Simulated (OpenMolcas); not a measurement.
**Multiconfigurational calculation for Ce³⁺**

Ce³⁺, among 6 point charges of −2 e at 3.26 Å, octahedron (Oh), whose field is part of the energies. Computed at this level: state-averaged SS-CASPT2, IPEA shift 0.25, imaginary shift 0.1 hartree, closed shells 5s 5p correlated, active space 1 electron in the shell 4f, basis ANO-RCC-VDZP, DKH2 scalar Hamiltonian, spin-orbit coupling by RASSI with atomic mean-field integrals (OpenMolcas).

**Input**
```
&GATEWAY
Coord
1

Ce 0.0 0.0 0.0
Basis=ANO-RCC-VDZP
Group=XYZ
NoMove
AngMom=0.0 0.0 0.0
AMFI
XField
3 Angstrom 0
3.260000 0.000000 0.000000 -2.000000
0.000000 3.260000 0.000000 -2.000000
0.000000 0.000000 3.260000 -2.000000
&SEWARD
&RASSCF
FileOrb=start.orb
Symmetry=2
Spin=2
nActEl=1 0 0
Inactive=15 12
Ras2=0 7
CIRoot=7 7 1
SDav=7
CIMx=300
Iter=120 100
PrWF=0.3
OrbListing=Nothing
MaxOrb=0
>>> COPY $Project.JobIph JOB001
&RASSI
NrOfJobIphs=1 7
1 2 3 4 5 6 7
IphNames
JOB001
EJob
SpinOrbit
DIPRint=1.0
SOCoupling=1000.0
Subsets=2
Property=9
'ANGMOM' 1 'ANGMOM' 2 'ANGMOM' 3 'MLTPL  1' 1 'MLTPL  1' 2 'MLTPL  1' 3
'AMFI' 1 'AMFI' 2 'AMFI' 3
SOProperty=3
'ANGMOM' 1 'ANGMOM' 2 'ANGMOM' 3
>>> COPY JOB001 $Project.JobIph
&CASPT2
Multistate=7 1 2 3 4 5 6 7
NoMult
Frozen=14 9
IPEA=0.25
Imaginary=0.1
MaxIter=60
WThr=0.0 0.3 0.05
PrWF=0.5
NoMix
```

The file start.orb holds starting orbitals from an earlier step. A driver script formed the levels outside the program, from RASSI's spin-orbit matrix and the CASPT2 energies (for multi-state variants, the effective Hamiltonian), averaged over the components of each term or state. The log and the time are those of the CASPT2 step.

Run as:
```bash
OMP_NUM_THREADS=1 MOLCAS_MEM=2252 MOLCAS_PROJECT=a pymolcas a.inp > a.log  # once for each step of the input, in one work folder
```

**Log (extracts)**
```
--- CASPT2 ---
Orbital specifications:
      -----------------------

      Symmetry species                           1   2
                                                ag  au
      Frozen orbitals                           14   9
      Inactive orbitals                          1   3
      Active orbitals                            0   7
      Secondary orbitals                        21  13
      Deleted orbitals                           0   0
      Number of basis functions                 36  32
Type of calculation                        SS-CASPT2
      Fock operator                              state-specific
      IPEA shift                                 0.25
      Real shift                                 0.00
      Imaginary shift                            0.10
      The input orbitals will be transformed to quasi-canonical
Reference energy:       -8857.8939123742
      E2 (Non-variational):      -0.1701074782
      Shift correction:          -0.0001727472
      E2 (Variational):          -0.1702802254
      Total energy:           -8858.0641925996
      Residual norm:              0.0000004757
      Reference weight:           0.95003
      Contributions to the CASPT2 correlation energy
      Active & Virtual Only:          0.0000000000
      One Inactive Excited:          -0.0249876775
      Two Inactive Excited:          -0.1451198008
Reference energy:       -8857.8930507433
      E2 (Non-variational):      -0.1709388092
      Shift correction:          -0.0001779473
      E2 (Variational):          -0.1711167565
      Total energy:           -8858.0641674998
      Residual norm:              0.0000005812
      Reference weight:           0.94937
      Contributions to the CASPT2 correlation energy
      Active & Virtual Only:          0.0000000000
      One Inactive Excited:          -0.0258318460
      Two Inactive Excited:          -0.1451069632
::    CASPT2 Root  1     Total energy:  -8858.06419260
::    CASPT2 Root  2     Total energy:  -8858.06416750
::    CASPT2 Root  3     Total energy:  -8858.06417647
::    CASPT2 Root  4     Total energy:  -8858.06410848
::    CASPT2 Root  5     Total energy:  -8858.06300705
::    CASPT2 Root  6     Total energy:  -8858.06300702
::    CASPT2 Root  7     Total energy:  -8858.06262093
```

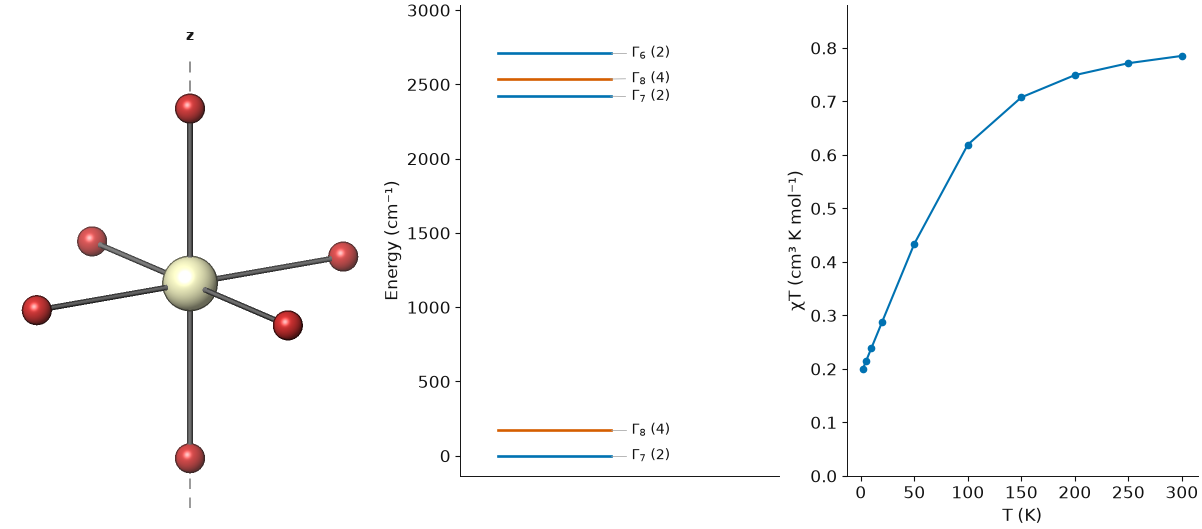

Ce³⁺ (4f) among 6 point charges of −2 e at 3.26 Å, arranged as: octahedron (Oh), with its levels and susceptibility. Labels give the representation in O, Td, D4 or D3 as the site allows (double group for half-integer spin) where it could be assigned and, in brackets, the degeneracy; spin-free states, where drawn, share the zero of the spin-orbit levels. Powder susceptibility by Van Vleck's formula. The ground level is Γ₇, a Kramers doublet, 100 % from states of spin multiplicity 2, effective J = 2.50, with |mJ| = 3/2 the largest share (83 %). Its principal g values are 1.43, 1.43 and 1.43, isotropic. The next level lies at 171 cm⁻¹ (Γ₈). The lowest J multiplet spreads over 171 cm⁻¹. χT is 0.200 cm³ K mol⁻¹ at 2 K and 0.785 at 300 K, an effective moment of 2.51 μB.

**Results in brief**

```
                                 quantity                                                                 value
                                  outcome                                                             converged
      energy of the lowest spin-free term                                                   −8858.06419 hartree
    energy of the lowest spin-orbit level                                                   −8858.07048 hartree
                CASPT2 correlation energy                                                       −0.1703 hartree
largest spread among components of a term                                                             84.7 cm⁻¹
                  lowest reference weight                                                                 0.949
                                 hardware  1 thread of Arm Neoverse V1, 24 GiB of memory available, shared host
                                wall time                                                                 1.4 s
```

**Notes**

The components of ²T1, which symmetry makes degenerate, are split by 85 cm⁻¹ in CASPT2. This is an artefact; the levels of such states rest on averages and are uncertain by about as much. To bear in mind: point charges have no covalency.
